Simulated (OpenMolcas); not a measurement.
**Run report: Ti⁺, multiconfigurational calculation**

Ti⁺. Computed at this level: state-averaged CASSCF, active space 3 electrons in the shell 3d, basis ANO-L-VDZP, non-relativistic scalar Hamiltonian, spin-orbit coupling by RASSI with atomic mean-field integrals (OpenMolcas).

Log (extracts):
```
--- SEWARD ---
Basis set label: TI.ANO-L...5S4P2D1F.

      Electronic valence basis set:
      ------------------
      Associated Effective Charge  22.000000 au
      Associated Actual Charge     22.000000 au
      Nuclear Model: Point charge

      Shell  nPrim  nBasis  Cartesian Spherical Contaminant
         s      21       5        X
         p      15       4        X
         d      10       2                 X
         f       6       1                 X
                  Atomic mean-field integrals
--- RASSCF ---
Wave function specifications:
      -----------------------------

      Number of closed shell electrons          18
      Number of electrons in active shells       3
      Max number of holes in RAS1 space          0
      Max nr of electrons in RAS3 space          0
      Number of inactive orbitals                9
      Number of active orbitals                  5
      Number of secondary orbitals              20
      Spin quantum number                      1.5
      State symmetry                             1
Orbital specifications:
      -----------------------

      Symmetry species                           1   2
                                                ag  au
      Frozen orbitals                            0   0
      Inactive orbitals                          3   6
      Active orbitals                            5   0
      RAS1 orbitals                              0   0
      RAS2 orbitals                              5   0
      RAS3 orbitals                              0   0
      Secondary orbitals                         7  13
      Deleted orbitals                           0   0
      Number of basis functions                 15  19
      Number of CSFs                            10
      Number of root(s) required                10
      Iter CI   SX   CI       RASSCF       Energy    max ROT     max BLB   max BLB  Level Ln srch  Step   QN
          iter iter root      energy       change     param      element    value   shift minimum  type update
 Nr of preliminary CI iterations:   1
        1   1    1    0  -848.16373475    0.00E+00   0.00E+00    3  10 1  2.70E-08   0.26   0.00    SX    NO
        2   1    1    0  -848.16373475    0.00E+00   0.00E+00    3  10 1  2.70E-08   0.26   0.00    SX    NO
        3   1    1    0  -848.16373475   -4.55E-13   0.00E+00    3  10 1  2.70E-08   0.26   0.00    SX    NO
        4   1    1    0  -848.16373475   -6.82E-13   0.00E+00    3  10 1  2.70E-08   0.26   0.00    SX    NO
      Convergence after  4 iterations
        5   1    1    0  -848.16373475   -7.96E-13   0.00E+00    3  10 1  2.70E-08   0.26   0.00    SX    NO
      Natural orbitals and occupation numbers for root  1
      sym 1:   0.895448   0.104552   0.104552   0.895448   1.000000
      Natural orbitals and occupation numbers for root  2
      sym 1:   0.286379   1.000000   0.713621   0.286379   0.713621
      Natural orbitals and occupation numbers for root  3
      sym 1:   0.961548   0.961548   1.000000   0.038452   0.038452
::    RASSCF root number  1 Total energy:   -848.17914331
::    RASSCF root number  2 Total energy:   -848.17914331
::    RASSCF root number  3 Total energy:   -848.17914331
::    RASSCF root number  4 Total energy:   -848.17914331
::    RASSCF root number  5 Total energy:   -848.17914331
::    RASSCF root number  6 Total energy:   -848.17914331
::    RASSCF root number  7 Total energy:   -848.17914331
::    RASSCF root number  8 Total energy:   -848.12778145
::    RASSCF root number  9 Total energy:   -848.12778145
::    RASSCF root number 10 Total energy:   -848.12778145
--- RASSCF ---
Wave function specifications:
      -----------------------------

      Number of closed shell electrons          18
      Number of electrons in active shells       3
      Max number of holes in RAS1 space          0
      Max nr of electrons in RAS3 space          0
      Number of inactive orbitals                9
      Number of active orbitals                  5
      Number of secondary orbitals              20
      Spin quantum number                      0.5
      State symmetry                             1
Orbital specifications:
      -----------------------

      Symmetry species                           1   2
                                                ag  au
      Frozen orbitals                            0   0
      Inactive orbitals                          3   6
      Active orbitals                            5   0
      RAS1 orbitals                              0   0
      RAS2 orbitals                              5   0
      RAS3 orbitals                              0   0
      Secondary orbitals                         7  13
      Deleted orbitals                           0   0
      Number of basis functions                 15  19
      Number of CSFs                            40
      Number of root(s) required                40
      Iter CI   SX   CI       RASSCF       Energy    max ROT     max BLB   max BLB  Level Ln srch  Step   QN
          iter iter root      energy       change     param      element    value   shift minimum  type update
 Nr of preliminary CI iterations:   1
        1   1    0    0  -848.09023710    0.00E+00   0.00E+00    5  12 1 -7.30E-03*  0.00   0.00    SX    NO
      Natural orbitals and occupation numbers for root  1
      sym 1:   0.700317   0.687125   0.518742   0.464832   0.628984
      Natural orbitals and occupation numbers for root  2
      sym 1:   0.544562   0.672410   0.716999   0.633795   0.432234
      Natural orbitals and occupation numbers for root  3
      sym 1:   0.480128   0.622834   0.699733   0.501534   0.695771
::    RASSCF root number  1 Total energy:   -848.12812976
::    RASSCF root number  2 Total energy:   -848.12812976
::    RASSCF root number  3 Total energy:   -848.12812976
::    RASSCF root number  4 Total energy:   -848.12812976
::    RASSCF root number  5 Total energy:   -848.12812976
::    RASSCF root number  6 Total energy:   -848.12812976
::    RASSCF root number  7 Total energy:   -848.12812976
::    RASSCF root number  8 Total energy:   -848.12812976
::    RASSCF root number  9 Total energy:   -848.12812976
::    RASSCF root number 10 Total energy:   -848.11100914
::    RASSCF root number 11 Total energy:   -848.11100914
::    RASSCF root number 12 Total energy:   -848.11100914
::    RASSCF root number 13 Total energy:   -848.11100914
::    RASSCF root number 14 Total energy:   -848.11100914
::    RASSCF root number 15 Total energy:   -848.11100914
::    RASSCF root number 16 Total energy:   -848.11100914
::    RASSCF root number 17 Total energy:   -848.11100914
::    RASSCF root number 18 Total energy:   -848.11100914
::    RASSCF root number 19 Total energy:   -848.11100914
::    RASSCF root number 20 Total energy:   -848.11100914
::    RASSCF root number 21 Total energy:   -848.11100914
::    RASSCF root number 22 Total energy:   -848.11100914
::    RASSCF root number 23 Total energy:   -848.11100914
::    RASSCF root number 24 Total energy:   -848.10523291
::    RASSCF root number 25 Total energy:   -848.10523291
::    RASSCF root number 26 Total energy:   -848.10523291
::    RASSCF root number 27 Total energy:   -848.10523291
::    RASSCF root number 28 Total energy:   -848.10523291
::    RASSCF root number 29 Total energy:   -848.05964728
::    RASSCF root number 30 Total energy:   -848.05964728
--- RASSI ---
SPIN-FREE ENERGIES:
  (Shifted by EMIN (a.u.) =       -848.1791433098)

 SF State       Relative EMIN(au)   Rel lowest level(eV)    D:o, cm**(-1)      L_eff

     1             0.0000000000        0.0000000000              0.0000         3.0
     2             0.0000000000        0.0000000000              0.0000         3.0
     3             0.0000000000        0.0000000000              0.0000         3.0
     4             0.0000000000        0.0000000000              0.0000         3.0
     5             0.0000000000        0.0000000000              0.0000         3.0
     6             0.0000000000        0.0000000000              0.0000         3.0
     7             0.0000000000        0.0000000000              0.0000         3.0
    11             0.0510135508        1.3881494339          11196.1803         4.0
    12             0.0510135508        1.3881494339          11196.1803         4.0
    13             0.0510135508        1.3881494339          11196.1803         4.0
    14             0.0510135508        1.3881494339          11196.1803         4.0
    15             0.0510135508        1.3881494339          11196.1803         4.0
    16             0.0510135508        1.3881494339          11196.1803         4.0
    17             0.0510135508        1.3881494339          11196.1803         4.0
    18             0.0510135508        1.3881494339          11196.1803         4.0
    19             0.0510135508        1.3881494339          11196.1803         4.0
     8             0.0513618621        1.3976274691          11272.6258         1.0
     9             0.0513618621        1.3976274691          11272.6258         1.0
    10             0.0513618621        1.3976274691          11272.6258         1.0
    20             0.0681341715        1.8540252569          14953.7222         3.4
    21             0.0681341715        1.8540252569          14953.7222         4.9
    22             0.0681341715        1.8540252569          14953.7222         4.5
    23             0.0681341715        1.8540252569          14953.7222         4.4
    24             0.0681341715        1.8540252569          14953.7222         4.0
    25             0.0681341715        1.8540252569          14953.7222         4.9
    26             0.0681341715        1.8540252569          14953.7222         4.3
    27             0.0681341715        1.8540252569          14953.7222         3.9
    28             0.0681341715        1.8540252569          14953.7222         3.8
    29             0.0681341715        1.8540252569          14953.7222         4.8
    30             0.0681341715        1.8540252569          14953.7222         4.8
    31             0.0681341715        1.8540252569          14953.7222         4.6
    32             0.0681341715        1.8540252569          14953.7222         4.7
    33             0.0681341715        1.8540252569          14953.7222         4.6
    34             0.0739104043        2.0112045589          16221.4587         2.0
    35             0.0739104043        2.0112045589          16221.4587         2.0
    36             0.0739104043        2.0112045589          16221.4587         2.0
    37             0.0739104043        2.0112045589          16221.4587         2.0
    38             0.0739104043        2.0112045589          16221.4587         2.0
     Dipole printing threshold changed to   1.00000000E+00
Eigenvalues of complex Hamiltonian:
   -----------------------------------
  (Shifted by EMIN (a.u.) =       -848.1791433098)

 SO State       Relative EMIN(au)   Rel lowest level(eV)    D:o, cm**(-1)     J-value

     1            -0.0009753693        0.0000000000              0.0000         1.1
     2            -0.0009753693        0.0000000000              0.0000         1.1
     3            -0.0009753693        0.0000000000              0.0000         1.2
     4            -0.0009753693        0.0000000000              0.0000         1.2
     5            -0.0005670767        0.0111102067             89.6099         1.5
     6            -0.0005670767        0.0111102067             89.6099         1.4
     7            -0.0005670767        0.0111102067             89.6099         2.3
     8            -0.0005670767        0.0111102067             89.6099         2.1
     9            -0.0005670767        0.0111102067             89.6099         2.1
    10            -0.0005670767        0.0111102067             89.6099         2.3
    11            -0.0000028544        0.0264634792            213.4424         3.1
    12            -0.0000028544        0.0264634792            213.4424         2.8
    13            -0.0000028544        0.0264634792            213.4424         2.8
    14            -0.0000028544        0.0264634792            213.4424         1.9
    15            -0.0000028544        0.0264634792            213.4424         3.2
    16            -0.0000028544        0.0264634792            213.4424         3.3
    17            -0.0000028544        0.0264634792            213.4424         2.5
    18            -0.0000028544        0.0264634792            213.4424         2.4
    19             0.0007100412        0.0458623576            369.9049         3.1
    20             0.0007100412        0.0458623576            369.9049         3.5
    21             0.0007100412        0.0458623576            369.9049         3.6
    22             0.0007100412        0.0458623576            369.9049         3.6
    23             0.0007100412        0.0458623576            369.9049         2.6
    24             0.0007100412        0.0458623576            369.9049         4.3
    25             0.0007100412        0.0458623576            369.9049         4.2
    26             0.0007100412        0.0458623576            369.9049         2.7
    27             0.0007100412        0.0458623576            369.9049         3.9
    28             0.0007100412        0.0458623576            369.9049         4.0
    29             0.0506556676        1.4049520865          11331.7028         2.9
    30             0.0506556676        1.4049520865          11331.7028         3.0
    31             0.0506556676        1.4049520865          11331.7028         3.1
    32             0.0506556676        1.4049520865          11331.7028         1.9
    33             0.0506556676        1.4049520865          11331.7028         3.0
    34             0.0506556676        1.4049520865          11331.7028         3.0
    35             0.0506556676        1.4049520865          11331.7028         2.9
    36             0.0506556676        1.4049520865          11331.7028         2.2
    37             0.0509397154        1.4126814230          11394.0441         0.4
    38             0.0509397154        1.4126814230          11394.0441         0.4
    39             0.0511473123        1.4183304220          11439.6063         1.0
    40             0.0511473123        1.4183304220          11439.6063         1.2
    41             0.0511473123        1.4183304220          11439.6063         1.1
Weights of the five most important spin-orbit-free states for each spin-orbit state.

 SO State  Total energy (au)           Spin-free states, spin, and weights
 -------------------------------------------------------------------------------------------------------
    1        -0.000975       6 1.5  0.2264    4 1.5  0.1786    7 1.5  0.1537    5 1.5  0.1501    3 1.5  0.1342
    2        -0.000975       2 1.5  0.1966    5 1.5  0.1765    7 1.5  0.1501    3 1.5  0.1463    1 1.5  0.1439
    3        -0.000975       4 1.5  0.1845    1 1.5  0.1750    7 1.5  0.1645    3 1.5  0.1265    6 1.5  0.1248
    4        -0.000975       2 1.5  0.2291    3 1.5  0.1644    1 1.5  0.1404    4 1.5  0.1251    5 1.5  0.1212
    5        -0.000567       5 1.5  0.2259    4 1.5  0.2112    7 1.5  0.1905    6 1.5  0.1292    2 1.5  0.0915
    6        -0.000567       5 1.5  0.2346    4 1.5  0.2090    7 1.5  0.1763    6 1.5  0.1337    3 1.5  0.0842
    7        -0.000567       2 1.5  0.2142    1 1.5  0.2083    3 1.5  0.1912    7 1.5  0.1447    6 1.5  0.1255
    8        -0.000567       4 1.5  0.1931    3 1.5  0.1672    6 1.5  0.1639    1 1.5  0.1463    2 1.5  0.1187
    9        -0.000567       4 1.5  0.1860    6 1.5  0.1856    3 1.5  0.1553    1 1.5  0.1432    2 1.5  0.1214
   10        -0.000567       2 1.5  0.2283    1 1.5  0.2077    3 1.5  0.1801    7 1.5  0.1403    6 1.5  0.1193
   11        -0.000003       6 1.5  0.4797    4 1.5  0.1054    1 1.5  0.1053    3 1.5  0.1026    2 1.5  0.0784
   12        -0.000003       3 1.5  0.2217    1 1.5  0.2112    7 1.5  0.1854    4 1.5  0.1458    6 1.5  0.1445
```

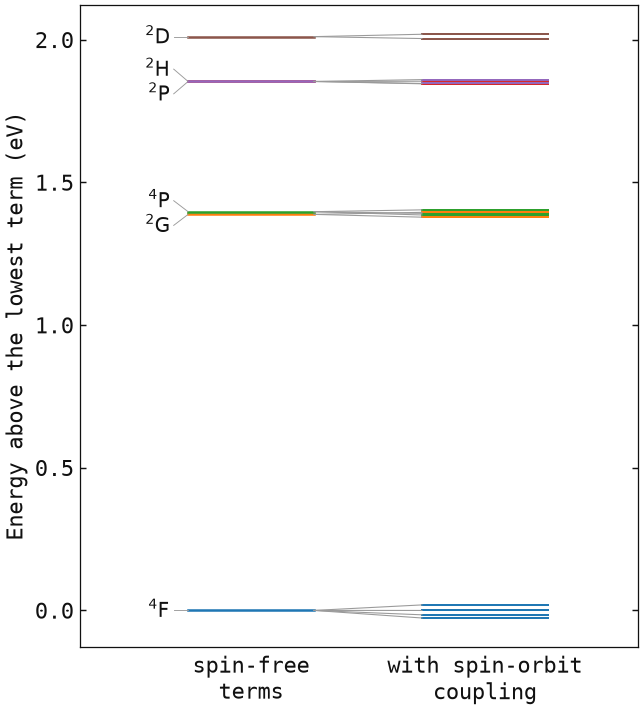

*Terms of Ti⁺ (titanium, Z = 22) without and with spin-orbit coupling; the J values are left off.*

⁴F (at 0) splits over 0.0459 eV into J = 3/2, 5/2, 7/2, 9/2 from the bottom up (normal); ²G (at 1.39 eV) splits over 0.0169 eV into J = 7/2, 9/2 from the bottom up (normal); ⁴P (at 1.40 eV) splits over 0.0179 eV into J = 1/2, 3/2, 5/2 from the bottom up (normal); ²P (at 1.85 eV) splits over 0.00900 eV into J = 1/2, 3/2 from the bottom up (normal); ²H (at 1.85 eV) splits over 0.0134 eV into J = 9/2, 11/2 from the bottom up (normal); ²D (at 2.01 eV) splits over 0.0150 eV into J = 3/2, 5/2 from the bottom up (normal). The ground level lies 0.0265 eV below the lowest term.

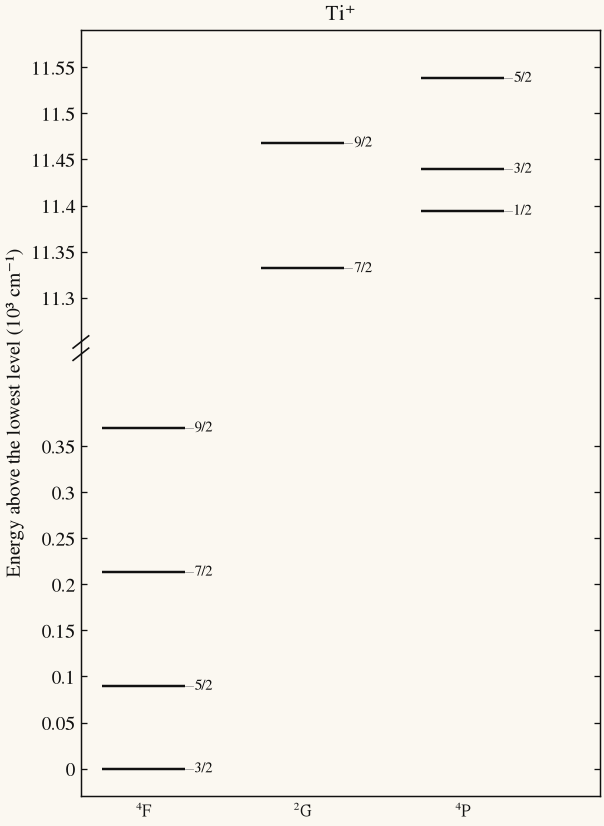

*Level diagram of Ti II (Ti⁺).*

The lowest level is 3d³ ⁴F₃/₂. The first excited level, 3d³ ⁴F₅/₂, lies at 89.6 cm⁻¹. The ground term spreads over 370 cm⁻¹ in the order J = 3/2, 5/2, 7/2, 9/2, a normal multiplet. All levels drawn have even parity, so no electric dipole line joins them. The leading LS term holds 100 % of a level on average. The ground level has g = 0.399. Spin-orbit coupling puts the ground level 214 cm⁻¹ below the lowest spin-free term.

```
Configuration  Level  E (cm⁻¹)  Landé g
          3d³  ⁴F₃/₂         0    0.399
          3d³  ⁴F₅/₂      89.6    1.029
          3d³  ⁴F₇/₂       213    1.239
          3d³  ⁴F₉/₂       370    1.334
          3d³  ²G₇/₂    11,330    0.889
          3d³  ⁴P₁/₂    11,390    2.668
          3d³  ⁴P₃/₂    11,440    1.734
          3d³  ²G₉/₂    11,470    1.111
          3d³  ⁴P₅/₂    11,540    1.601
```

Input:
```
&GATEWAY
Coord
1

Ti 0.0 0.0 0.0
Basis=ANO-L-VDZP
Group=XYZ
NoMove
AngMom=0.0 0.0 0.0
AMFI
&SEWARD
&RASSCF
FileOrb=start.orb
Symmetry=1
Spin=4
nActEl=3 0 0
Inactive=3 6
Ras2=5 0
CIRoot=10 10 1
SDav=10
CIMx=300
Iter=120 100
PrWF=0.3
OrbListing=Nothing
MaxOrb=0
Atom
>>> COPY $Project.JobIph JOB001
&RASSCF
FileOrb=start.orb
Symmetry=1
Spin=2
nActEl=3 0 0
Inactive=3 6
Ras2=5 0
CIRoot=40 40 1
SDav=40
CIMx=300
Iter=120 100
PrWF=0.3
OrbListing=Nothing
MaxOrb=0
Atom
CIOnly
>>> COPY $Project.JobIph JOB002
&RASSI
NrOfJobIphs=2 10 28
1 2 3 4 5 6 7 8 9 10
1 2 3 4 5 6 7 8 9 10 11 12 13 14 15 16 17 18 19 20 21 22 23 24 25 26 27
28
IphNames
JOB001
JOB002
EJob
SpinOrbit
DIPRint=1.0
SOCoupling=1000.0
Subsets=2
MEES
Property=10
'ANGMOM' 1 'ANGMOM' 2 'ANGMOM' 3 'MLTPL  1' 1 'MLTPL  1' 2 'MLTPL  1' 3
'AMFI' 1 'AMFI' 2 'AMFI' 3 'MLTPL  2' 6
SOProperty=3
'ANGMOM' 1 'ANGMOM' 2 'ANGMOM' 3
```

The file start.orb holds starting orbitals from an earlier step. A driver script formed the levels outside the program, from RASSI's spin-orbit matrix and the active-space energies, averaged over the components of each term or state.

Launched with:
```bash
OMP_NUM_THREADS=1 MOLCAS_MEM=2252 MOLCAS_PROJECT=a pymolcas a.inp > a.log  # once for each step of the input, in one work folder
```

Summary:

| quantity | value |
| --- | --- |
| outcome | converged |
| lowest level | 3d³ ⁴F₃/₂ |
| first excited level | 3d³ ⁴F₅/₂, 90 cm⁻¹ |
| energy of the lowest spin-free term | −848.17914 hartree |
| energy of the lowest spin-orbit level | −848.18012 hartree |
| largest spread among components of a term | 0.0 cm⁻¹ |
| hardware | 1 thread of Arm Neoverse V2, 24 GiB of memory available, shared host |
| wall time | 9.5 s |

Notes:

Without dynamic correlation the splittings between terms come out too large, often by 20 to 50 %. Limits: listed ground configuration lies outside the active space; spin-free states above about 26,000 cm⁻¹ are left out of the spin-orbit step; only configurations of the active space are included.
